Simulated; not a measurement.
# P4O: what a guessed cell relaxes into, part 2 of 4

The task: take a trial cell of P4O to zero force and stress.

DFT PBE, scalar-relativistic, plane waves, PAW. The steps go on from the part before.

## 4. A loose first relaxation

input.yaml reads:

```yaml
crystal:
  lattice:
    - [0.0, 2.31870124, 11.67476989]
    - [1.65494391, 0.0, 11.67476989]
    - [1.65494391, 2.31870124, 0.0]
  atoms:
    - { symbol: P, position: [0.40036401, 0.40036401, 0.59963599] }
    - { symbol: P, position: [0.80023599, 0.80023599, 0.19976401] }
    - { symbol: P, position: [0.19976401, 0.19976401, 0.80023599] }
    - { symbol: P, position: [0.59963599, 0.59963599, 0.40036401] }
    - { symbol: O, position: [0.0, 0.0, 0.0], spin: 1.0 }
basis:
  ecutwfc: 420
kpoints:
  mp_grid: { grid: [6, 6, 6] }
hamiltonian:
  xc: pbe
scf:
  occupations: { method: gaussian, width: 0.1 }
  lower_state_search: "off"
output:
  forces: true
  stress: true
  eigenvalues: true
  populations: true
magnetization:
  spin_polarized: true
relax:
  adjacent_minimum: "off"
  f_tol: 0.04
  max_steps: 70
  cell: { stress_tol: 0.4 }
```

Command:

```bash
> dft run input.yaml --threads 1 --pin off --max-ram 2560MiB --backend cpu --events-out ev --progress --plain --runs-dir out
```

Log:

```text
Warning: RAYON_NUM_THREADS=1 ignored (pool sized by the plan → 1); use --threads N
basis.fft_grid_basis auto: the FFT boxes are laid along the combinations [[1, -1, 0], [0, 1, 0], [0, 0, 1]] of the cell's own vectors, 2.849, 11.791 and 2.849 Å long. The dense box has 20×80×20 points. Along the cell's own vectors, as sized, it would have 80×80×20, 4.00 times as many. basis.fft_grid_basis: typed keeps the cell's own vectors: state it where this run's energies or levels are differenced outside the engine with another run's, or held beside a run that keeps those vectors.
Engine: dft, x86_64-unknown-linux-gnu
Pseudopotentials: kind: paw
Pseudopotential: P, paw, valence charge 5, recommended cutoff 420 eV (normal), P.paw
Pseudopotential: O, paw, valence charge 6, recommended cutoff 420 eV (normal), O.paw
Functional definition: PBE
  parameter kappa = 0.804
  parameter beta = 0.06672455060314922
  exchange = pbe_x(kappa = kappa, mu = beta*pi^2/3)
  correlation = pbe_c(beta = beta)
Crystal: 5 atoms, lattice volume = 89.600 Å³
Basis set: ecut = 420 eV, 1769 PW (Γ), FFT grids on a1−a2, a2, a3, exchange–correlation on 40×160×40 points (8 copies of the dense FFT grid, shifted against one another)
Bands: 19, of which v1, the nominal top of the filled ones, is band 13 counted from 1 (12 counted from 0)
Symmetry: 8 space group operations
Space group: Fmmm (ITA 69), of the structure as read, at distance tolerance 4.5e-5 Å
Magnetic group: BNS 69.521 (UNI 619), of the structure as read, at distance tolerance 4.5e-5 Å
k-points: 46 of 216
Non-local potential: P, projectors of the file, l = 0: 2, l = 1: 2, l = 2: 2
Non-local potential: O, projectors of the file, l = 0: 2, l = 1: 2, l = 2: 1
PAW form: soft (Blöchl's): semilocal exchange-correlation on the pseudo side does not see the compensation charge
PAW one-centre angular grid: P, 110 points (default); XC on 64 Gauss nodes
PAW one-centre angular grid: O, 110 points (default); XC on 64 Gauss nodes
Starting moments: Σ|m| = 1 μB on 1 of 5 sites
Initial wavefunctions: pseudopotential atomic-orbital guess
Functional: x = pbe(κ = 0.804, μ = 0.2195149727645171), c = pbe(β = 0.06672455060314922)
iter 1 solved again at ethr=2.49e-3 eV; its pass at ethr=3.10e-3 eV (dr2=6.46e-1 eV) is discarded
SCF iter   1: F=—  HF=-3581.963992 eV  |F-HF|=—  |Δ(HF+E_count)|=         —  Δρ=2.11e-2 (↑1.06e-2 ↓2.11e-2)  dr2=6.42e-1  dr2_m=8.37e-2  M=1.067 μB ∫|m|=1.242 μB  β_m=1.00  ethr=2.49e-3  ⟨swp⟩=1.0  Hψ=13551  notcnv=0
preconditioner: auto → none  [metal: Δε(μ)=0.002 eV  Ē_g=7.596 eV  σ=0.100 eV  W_gap=0.01  n_scr=8 (ndim 8)  ℏωp=20.0 eV  f_vac=0.000  D(μ)=4.08/eV (n_scr^D=40)  sad-step TF]
SCF iter   2: F=—  HF=-3581.919214 eV  |F-HF|=—  |Δ(HF+E_count)|=   4.48e-2  Δρ=8.02e-3 (↑6.50e-3 ↓8.02e-3)  dr2=9.69e-1  dr2_m=4.96e-3  M=0.939 μB ∫|m|=1.183 μB  β_m=0.30  ethr=2.47e-3  ⟨swp⟩=2.0  Hψ=2688  notcnv=0
SCF iter   3: F=—  HF=-3583.105514 eV  |F-HF|=—  |Δ(HF+E_count)|=    1.19e0  Δρ=5.81e-2 (↑2.69e-2 ↓5.81e-2)  dr2=3.90e1  dr2_m=2.39e-1  M=1.584 μB ∫|m|=1.835 μB  β_m=1.00  ethr=2.47e-3  ⟨swp⟩=3.0  Hψ=3524  notcnv=0  defer=62
SCF iter   4: F=—  HF=-3581.883724 eV  |F-HF|=—  |Δ(HF+E_count)|=    1.22e0  Δρ=1.29e-2 (↑1.29e-2 ↓8.96e-3)  dr2=8.66e-1  dr2_m=9.47e-3  M=1.382 μB ∫|m|=1.681 μB  β_m=0.30  ethr=2.47e-3  ⟨swp⟩=2.9  Hψ=3337  notcnv=0  defer=70
SCF iter   5: F=—  HF=-3581.859423 eV  |F-HF|=—  |Δ(HF+E_count)|=   2.43e-2  Δρ=7.79e-3 (↑6.91e-3 ↓7.79e-3)  dr2=3.66e-2  dr2_m=3.98e-2  M=1.228 μB ∫|m|=1.505 μB  β_m=0.30  ethr=2.47e-3  ⟨swp⟩=1.8  Hψ=2470  notcnv=0  defer=66
SCF iter   6: F=—  HF=-3581.892379 eV  |F-HF|=—  |Δ(HF+E_count)|=   3.30e-2  Δρ=1.07e-2 (↑4.51e-3 ↓1.07e-2)  dr2=1.73e-1  dr2_m=4.50e-2  M=1.134 μB ∫|m|=1.413 μB  β_m=0.30  ethr=1.41e-4  ⟨swp⟩=2.1  Hψ=2153  notcnv=0  defer=81
SCF iter   7: F=—  HF=-3581.904490 eV  |F-HF|=—  |Δ(HF+E_count)|=   1.21e-2  Δρ=4.43e-3 (↑3.61e-3 ↓4.43e-3)  dr2=2.52e-3  dr2_m=1.31e-2  M=1.181 μB ∫|m|=1.451 μB  β_m=1.00  ethr=1.41e-4  ⟨swp⟩=1.8  Hψ=1864  notcnv=0  defer=79
SCF iter   8: F=—  HF=-3581.920087 eV  |F-HF|=—  |Δ(HF+E_count)|=   1.56e-2  Δρ=3.41e-3 (↑6.57e-4 ↓3.41e-3)  dr2=4.49e-2  dr2_m=2.86e-3  M=1.128 μB ∫|m|=1.387 μB  β_m=0.30  ethr=9.70e-6  ⟨swp⟩=2.1  Hψ=3219  notcnv=0  defer=79
SCF iter   9: F=—  HF=-3581.919602 eV  |F-HF|=—  |Δ(HF+E_count)|=   4.84e-4  Δρ=7.84e-4 (↑7.84e-4 ↓7.62e-4)  dr2=3.65e-3  dr2_m=2.99e-4  M=1.170 μB ∫|m|=1.425 μB  β_m=1.00  ethr=9.70e-6  ⟨swp⟩=2.0  Hψ=2242  notcnv=0  defer=77
SCF iter  10: F=—  HF=-3581.920019 eV  |F-HF|=—  |Δ(HF+E_count)|=   4.17e-4  Δρ=5.83e-4 (↑5.05e-4 ↓5.83e-4)  dr2=3.28e-3  dr2_m=6.30e-5  M=1.173 μB ∫|m|=1.422 μB  β_m=0.30  ethr=9.70e-6  ⟨swp⟩=1.1  Hψ=1745  notcnv=0  defer=77
SCF iter  11: F=—  HF=-3581.920509 eV  |F-HF|=—  |Δ(HF+E_count)|=   4.90e-4  Δρ=1.60e-3 (↑2.88e-4 ↓1.60e-3)  dr2=9.05e-3  dr2_m=6.45e-4  M=1.146 μB ∫|m|=1.394 μB  β_m=0.30  ethr=9.70e-6  ⟨swp⟩=1.6  Hψ=1769  notcnv=0  defer=77
SCF iter  12: F=—  HF=-3581.920404 eV  |F-HF|=—  |Δ(HF+E_count)|=   1.05e-4  Δρ=5.77e-4 (↑2.45e-4 ↓5.77e-4)  dr2=6.16e-4  dr2_m=1.27e-4  M=1.156 μB ∫|m|=1.402 μB  β_m=0.30  ethr=9.70e-6  ⟨swp⟩=1.2  Hψ=1712  notcnv=0  defer=77
SCF iter  13: F=—  HF=-3581.920477 eV  |F-HF|=—  |Δ(HF+E_count)|=   7.34e-5  Δρ=3.05e-4 (↑2.21e-4 ↓3.05e-4)  dr2=7.93e-6  dr2_m=5.57e-5  M=1.160 μB ∫|m|=1.405 μB  β_m=0.30  ethr=2.37e-6  ⟨swp⟩=1.3  Hψ=1704  notcnv=0  defer=77
Mixer restart at iter 13: flushing history
spin-set hold released at iteration 13 (site moments contracting): the magnetisation degrees of freedom join the quasi-Newton model from the next iteration; the mixer history was flushed
SCF iter  14: F=—  HF=-3581.920542 eV  |F-HF|=—  |Δ(HF+E_count)|=   6.50e-5  Δρ=4.21e-4 (↑1.64e-4 ↓4.21e-4)  dr2=2.97e-4  dr2_m=6.66e-5  M=1.157 μB ∫|m|=1.401 μB  β_m=0.30  ethr=3.05e-8  ⟨swp⟩=2.7  Hψ=3068  notcnv=0  defer=77
SCF iter  15: F=—  HF=-3581.920967 eV  |F-HF|=—  |Δ(HF+E_count)|=   4.24e-4  Δρ=1.11e-3 (↑4.74e-4 ↓1.11e-3)  dr2=1.32e-2  dr2_m=1.50e-4  M=1.177 μB ∫|m|=1.419 μB  β_m=0.03  ethr=3.05e-8  ⟨swp⟩=2.6  Hψ=2998  notcnv=0  defer=77  recentre
SCF iter  16: F=—  HF=-3581.920568 eV  |F-HF|=—  |Δ(HF+E_count)|=   3.99e-4  Δρ=2.74e-4 (↑1.67e-4 ↓2.74e-4)  dr2=4.24e-6  dr2_m=3.94e-5  M=1.159 μB ∫|m|=1.402 μB  β_m=0.03  ethr=3.05e-8  ⟨swp⟩=2.3  Hψ=3106  notcnv=0  defer=77
SCF iter  17: F=—  HF=-3581.920617 eV  |F-HF|=—  |Δ(HF+E_count)|=   4.89e-5  Δρ=2.12e-4 (↑1.29e-4 ↓2.12e-4)  dr2=4.57e-6  dr2_m=2.26e-5  M=1.159 μB ∫|m|=1.401 μB  β_m=0.18  ethr=1.63e-8  ⟨swp⟩=2.1  Hψ=2957  notcnv=0  defer=77
SCF iter  18: F=—  HF=-3581.920636 eV  |F-HF|=—  |Δ(HF+E_count)|=   1.98e-5  Δρ=8.05e-5 (↑4.43e-5 ↓8.05e-5)  dr2=2.50e-6  dr2_m=2.75e-6  M=1.158 μB ∫|m|=1.396 μB  β_m=0.28  ethr=1.63e-8  ⟨swp⟩=2.7  Hψ=3040  notcnv=0  defer=77
SCF iter  19: F=—  HF=-3581.920647 eV  |F-HF|=—  |Δ(HF+E_count)|=   1.11e-5  Δρ=3.38e-5 (↑2.67e-5 ↓3.38e-5)  dr2=9.44e-7  dr2_m=6.25e-7  M=1.158 μB ∫|m|=1.396 μB  β_m=0.64  ethr=9.61e-9  ⟨swp⟩=2.1  Hψ=2884  notcnv=0  defer=77
SCF iter  20: F=—  HF=-3581.920648 eV  |F-HF|=—  |Δ(HF+E_count)|=   3.77e-7  Δρ=4.06e-5 (↑7.28e-6 ↓4.06e-5)  dr2=3.91e-6  dr2_m=4.37e-7  M=1.157 μB ∫|m|=1.395 μB  β_m=0.76  ethr=3.63e-9  ⟨swp⟩=2.1  Hψ=2621  notcnv=0  defer=77  recentre
SCF iter  21: F=—  HF=-3581.920648 eV  |F-HF|=—  |Δ(HF+E_count)|=   8.83e-8  Δρ=6.66e-6 (↑1.93e-6 ↓6.66e-6)  dr2=1.04e-7  dr2_m=8.67e-9  M=1.158 μB ∫|m|=1.395 μB  β_m=0.69  ethr=3.63e-9  ⟨swp⟩=2.2  Hψ=2592  notcnv=0  defer=77
SCF iter  22: F=-3581.920648 eV  HF=-3581.920648 eV  |F-HF|=1.43e-8  |Δ(HF+E_count)|=   4.40e-9  Δρ=1.66e-6 (↑1.34e-6 ↓1.66e-6)  dr2=1.59e-8  dr2_m=1.50e-9  M=1.158 μB ∫|m|=1.395 μB  ethr=3.85e-10  ⟨swp⟩=8.1  Hψ=7870  notcnv=0
SCF 1 converged in 22 iterations: F = -3581.920648 eV  dr2 = 1.59e-8
relax step   1: F+E_penalty+E_count = -3581.92064772 eV  Δ(F+E_penalty+E_count) = +0.000e0 eV  max|allowed force component| = 4.778e-1 eV/Å  Δτ_max = 0.0000 Å  P = -15.395 GPa  Ω = 89.600 Å³  (22 SCF iters, dr2 threshold 1.00e-7 eV, accepted)
[... from here on, the SCF cycles and remarks between the steps are left out ...]
relax step   2: F+E_penalty+E_count = -3582.88311523 eV  Δ(F+E_penalty+E_count) = -9.625e-1 eV  max|allowed force component| = 6.831e-1 eV/Å  Δτ_max = 0.0393 Å  P = -11.784 GPa  Ω = 79.711 Å³  energy of the carried Pulay correction = +1.025e-2 eV  (14 SCF iters, dr2 threshold 5.00e-7 eV, accepted)
relax step   3: F+E_penalty+E_count = -3583.58825395 eV  Δ(F+E_penalty+E_count) = -7.051e-1 eV  max|allowed force component| = 7.671e-1 eV/Å  Δτ_max = 0.0668 Å  P = -8.162 GPa  Ω = 72.864 Å³  energy of the carried Pulay correction = +1.809e-2 eV  (12 SCF iters, dr2 threshold 5.00e-7 eV, accepted)
relax step   4: F+E_penalty+E_count = -3584.19657165 eV  Δ(F+E_penalty+E_count) = -6.083e-1 eV  max|allowed force component| = 9.294e-1 eV/Å  Δτ_max = 0.0767 Å  P = -3.978 GPa  Ω = 68.054 Å³  energy of the carried Pulay correction = +2.400e-2 eV  (16 SCF iters, dr2 threshold 5.00e-7 eV, accepted)
relax step   5: F+E_penalty+E_count = -3584.88216132 eV  Δ(F+E_penalty+E_count) = -6.856e-1 eV  max|allowed force component| = 1.139e0 eV/Å  Δτ_max = 0.1095 Å  P = -0.610 GPa  Ω = 64.680 Å³  energy of the carried Pulay correction = +2.837e-2 eV  (15 SCF iters, dr2 threshold 5.00e-7 eV, accepted)
relax step   6: F+E_penalty+E_count = -3585.07530646 eV  Δ(F+E_penalty+E_count) = -1.931e-1 eV  max|allowed force component| = 7.021e-1 eV/Å  Δτ_max = 0.1569 Å  P = +7.804 GPa  Ω = 61.942 Å³  energy of the carried Pulay correction = +3.205e-2 eV  (12 SCF iters, dr2 threshold 5.00e-7 eV, accepted)
relax step   7: F+E_penalty+E_count = -3585.18315745 eV  Δ(F+E_penalty+E_count) = -1.079e-1 eV  max|allowed force component| = 2.651e-1 eV/Å  Δτ_max = 0.0352 Å  P = +1.046 GPa  Ω = 64.746 Å³  energy of the carried Pulay correction = +2.828e-2 eV  (11 SCF iters, dr2 threshold 5.00e-7 eV, accepted)
relax step   8: F+E_penalty+E_count = -3585.22146047 eV  Δ(F+E_penalty+E_count) = -3.830e-2 eV  max|allowed force component| = 1.392e-1 eV/Å  Δτ_max = 0.0918 Å  P = +0.549 GPa  Ω = 66.371 Å³  energy of the carried Pulay correction = +2.615e-2 eV  (11 SCF iters, dr2 threshold 5.00e-7 eV, accepted)
relax step   9: F+E_penalty+E_count = -3585.22573530 eV  Δ(F+E_penalty+E_count) = -4.275e-3 eV  max|allowed force component| = 2.311e-1 eV/Å  Δτ_max = 0.0679 Å  P = -0.654 GPa  Ω = 67.722 Å³  energy of the carried Pulay correction = +2.442e-2 eV  (11 SCF iters, dr2 threshold 5.00e-7 eV, accepted)
relax step  10: F+E_penalty+E_count = -3585.23431710 eV  Δ(F+E_penalty+E_count) = -8.582e-3 eV  max|allowed force component| = 7.090e-2 eV/Å  Δτ_max = 0.0290 Å  P = +0.286 GPa  Ω = 67.677 Å³  energy of the carried Pulay correction = +2.448e-2 eV  (10 SCF iters, dr2 threshold 5.00e-7 eV, accepted)
relax step  11: F+E_penalty+E_count = -3585.23465896 eV  Δ(F+E_penalty+E_count) = -3.419e-4 eV  max|allowed force component| = 1.173e-2 eV/Å  Δτ_max = 0.0079 Å  P = +0.042 GPa  Ω = 67.754 Å³  energy of the carried Pulay correction = +2.438e-2 eV  (9 SCF iters, dr2 threshold 4.64e-7 eV, accepted)
relax step  12: F+E_penalty+E_count = -3585.23003077 eV  Δ(F+E_penalty+E_count) = +4.628e-3 eV  max|allowed force component| = 1.267e-2 eV/Å  Δτ_max = 0.0000 Å  P = -0.101 GPa  Ω = 67.754 Å³  stress off target by 1.34e-1 GPa  SCF on the basis re-selected at this cell (its energy is not comparable with the rows above)  (7 SCF iters)
basis re-selected at this cell: Δ(F+E_penalty+E_count) = +4.628e-3 eV, ΔP = -0.143 GPa vs the last step (what re-selecting the basis moved, of the pressure what is left beyond the Pulay correction that the steps carried, after the strain that the cell walked since its last selection, with what the two solves' SCF thresholds leave and, on support functions, any second-order correction that the steps lacked; it is no measure of the basis error at this ecutwfc). The dense FFT grid was sized anew with the basis: this SCF ran on 20×72×20 points, the steps before it on 20×80×20, so part of this shift can come from that change (see relax.cell in the input reference). This SCF's stress stands 1.34e-1 GPa from its target on what of the cell is left free (relax.cell.stress_tol is 4.00e-1 GPa) and its largest allowed force component is 1.27e-2 eV/Å (relax.f_tol is 4.00e-2 eV/Å): within both
SCF converged after 7 iterations
Magnetization: -0.0000 μB (13.0000 up, 13.0000 down)
Absolute magnetization: 0.0000 μB (∫|ρ↑−ρ↓|, with the PAW one-centre terms)
Spin contamination: 0.0000 ħ² per cell (⟨S²⟩ above its minimum at these occupations)
Per-site moments (μB) at R_I (Å): [(-1.1711380625920022e-8, 0.8966952379341236), (1.3925216698130802e-8, 0.968694667092996), (1.3925216698466973e-8, 0.9686946670929947), (-1.1711380612085412e-8, 0.8966952379341248), (-2.789262549255174e-7, 0.8966952379341236)]
Free energy (F): -3585.230031 eV
Harris-Foulkes:  -3585.230031 eV  (|F-HF|=1.80e-10)
Internal energy: -3585.224107 eV  (E = F + TS)
E sigma→0 (E₀):  -3585.227069 eV
Entropy (-TS):   -0.005924 eV (-1.185 meV/atom)
Fermi energy:    9.831201 eV
--- Per-component energies (eV) ---
  E_band       = 80.402402
  E_kinetic    = 450.045068
  E_local      = -686.471654  (includes V_loc(G=0)·N_el)
  E_nonlocal   = 182.139410
  E_hartree    = 266.920668
  E_xc         = -317.621945
  E_vxc        = -335.021872  (∫ρ·V_xc dr)
  E_paw        = -2433.694946  (= ΣΔE_a)
  E_vpaw       = -64.132286  (= ΣTr[D̂ρ^β])
  E_aug_tail   = 0.002308  (compensation charges beyond the density's cutoff)
  E_ewald      = -1046.543016
  E_smearing   = -0.005924  (= −TS)
  E_closure    = 0.000000  (closes the sum)
  Σ components = -3585.230031   (vs F -3585.230031, Δ=0.00e0)
--- Forces (eV/Å), atoms counted from 1 ---
  atom   1  P      0.00000000    -0.00000000     0.01267043
  atom   2  P      0.00000000    -0.00000000    -0.00750164
  atom   3  P      0.00000000     0.00000000     0.00750164
  atom   4  P      0.00000000     0.00000000    -0.01267043
  atom   5  O      0.00000000     0.00000000    -0.00000000
  max |Σ_I F_I| component: 5.55e-17 eV/Å
--- Stress (GPa, compression-positive) ---
       -0.114442      -0.000000       0.000000
       -0.000000      -0.134027       0.000000
        0.000000       0.000000      -0.054303
  P = ⅓ Tr σ = -0.1009 GPa (-1.009 kbar)
--- Band table (eV; the first three rows and the last of 92) ---
  k-point 0 ↑: bands = ["-9.7666", "-5.6772", "-5.3264", "-0.5544", "-0.3104", "5.7416", "5.9735", "6.6506", "8.6661", "11.3401", "11.3591", "11.9245", "13.1274", "14.6516", "14.9084", "15.1178", "15.1396", "15.6266", "16.9812"]
  k-point 1 ↑: bands = ["-9.4519", "-5.1132", "-4.7595", "-0.2692", "0.3069", "4.5508", "5.8489", "7.7210", "8.3686", "8.6260", "8.9720", "10.6913", "12.7974", "13.0156", "13.1577", "13.3734", "14.1795", "15.1859", "15.5014"]
  k-point 2 ↑: bands = ["-8.7176", "-3.4305", "-3.1473", "0.3521", "1.2449", "3.4977", "3.9539", "4.7098", "7.1555", "7.5982", "7.7846", "9.6855", "10.2293", "11.3476", "11.6396", "11.8248", "12.9501", "13.6263", "15.2631"]
  k-point 45 ↓: bands = ["-9.7652", "-5.8971", "-4.9861", "-1.6016", "1.2042", "3.7631", "6.6505", "8.1976", "8.6666", "9.7670", "11.4726", "11.7409", "14.6597", "14.8877", "15.1052", "15.1658", "15.4888", "15.5029", "16.2524"]
--- Relaxed structure (11 steps of the walk, 11 accepted, 1 SCFs on fresh bases) ---
  F+E_penalty+E_count = -3585.23003077 eV   max|allowed force component| = 1.267e-2 eV/Å   (the final SCF, on the basis selected at the relaxed cell)
  cell:  # Å, volume = 67.7544 Å³
    - [1.810874360384978e-16, 2.3768348635646053, 9.471446189721702]
    - [1.5048467474961114, 1.520733658805873e-31, 9.471446189721702]
    - [1.5048467474961111, 2.3768348635646053, 2.5669846367261187e-17]
  atoms:
    - { symbol: P, position: [0.4171870640248908, 0.4171870640248909, 0.5828129359751091] }
    - { symbol: P, position: [0.8220153472326267, 0.8220153472326267, 0.17798465276737319] }
    - { symbol: P, position: [0.17798465276737319, 0.17798465276737335, 0.8220153472326267] }
    - { symbol: P, position: [0.5828129359751092, 0.5828129359751093, 0.4171870640248907] }
    - { symbol: O, position: [-1.9502093691540525e-19, -1.9502093691540468e-19, 1.9502093691540537e-19] }
--- Löwdin populations: 5 sites ---
  site symbol       q [e]    m [muB]
     0      P      4.5269    -0.0000
     1      P      4.9240     0.0000
     2      P      4.9240     0.0000
     3      P      4.5269    -0.0000
     4      O      6.6283    -0.0000
  spilling = 0.018078 (of n_electrons = 26.000000)
```

It took 2 min on 1 thread of AMD EPYC 7B13 (Zen 3), shared host; peak memory 0.48 GiB.

Step by step:

| step | E - E(step 1) (eV/cell) | largest force component (eV/Å) | pressure (GPa) | volume (Å³) |
| --- | --- | --- | --- | --- |
| 1 | 0.0000 | 0.4778 | -15.40 | 89.60 |
| 2 | -0.9625 | 0.6831 | -11.78 | 79.71 |
| 3 | -1.6676 | 0.7671 | -8.16 | 72.86 |
| 4 | -2.2759 | 0.9294 | -3.98 | 68.05 |
| 5 | -2.9615 | 1.1389 | -0.61 | 64.68 |
| 6 | -3.1547 | 0.7021 | 7.80 | 61.94 |
| 7 | -3.2625 | 0.2651 | 1.05 | 64.75 |
| 8 | -3.3008 | 0.1392 | 0.55 | 66.37 |
| 9 | -3.3051 | 0.2311 | -0.65 | 67.72 |
| 10 | -3.3137 | 0.0709 | 0.29 | 67.68 |
| 11 | -3.3140 | 0.0117 | 0.04 | 67.75 |
| 12 | -3.3094 | 0.0127 | -0.10 | 67.75 |

Step 1 is the start. Step 12 repeats the geometry before it on a plane-wave basis chosen anew for that cell, so its energy need not be comparable with the rows above.

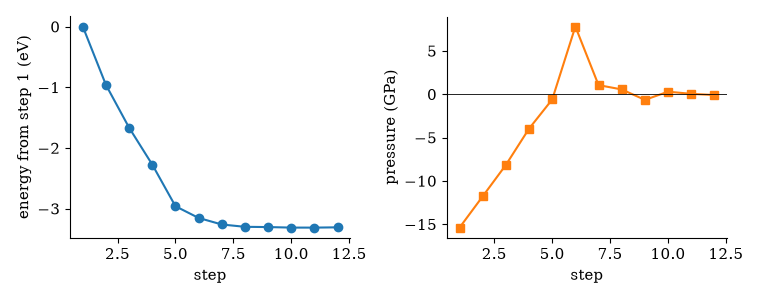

Energy and pressure along the relaxation.

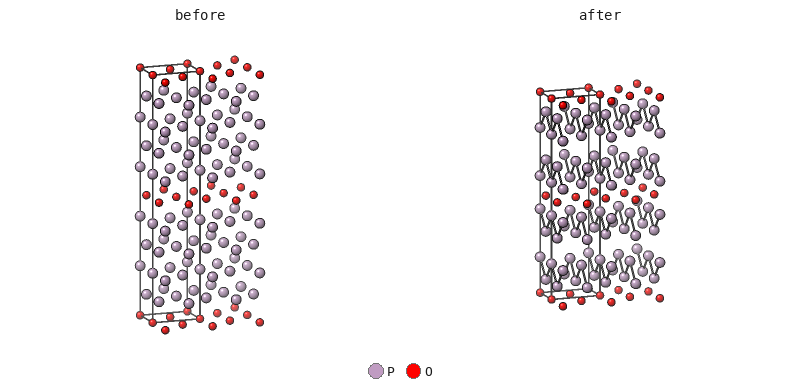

Before and after, at one scale.

Lengths and angles in the start's conventional setting:

|  | before | after | change |
| --- | --- | --- | --- |
| a (Å) | 3.310 | 3.010 | -9.1 % |
| b (Å) | 4.637 | 4.754 | +2.5 % |
| c (Å) | 23.350 | 18.943 | -18.9 % |
| volume (Å³/atom) | 17.92 | 13.55 | -24.4 % |
| shortest distance (Å) | 2.849 | 2.174 | -23.7 % |
| space group (0.01 Å) | Fmmm | Fmmm | same |

The run keeps the 8 symmetry operations of the start, so it could not have lowered the symmetry.

By site:

```csv
atom,Löwdin electrons
P1,4.53
P2,4.92
P3,4.92
P4,4.53
O5,6.63
```

The Löwdin counts miss 0.47 of the 26 electrons, which the atomic orbitals do not span, so they are no charges.

[end of part 2 of 4]
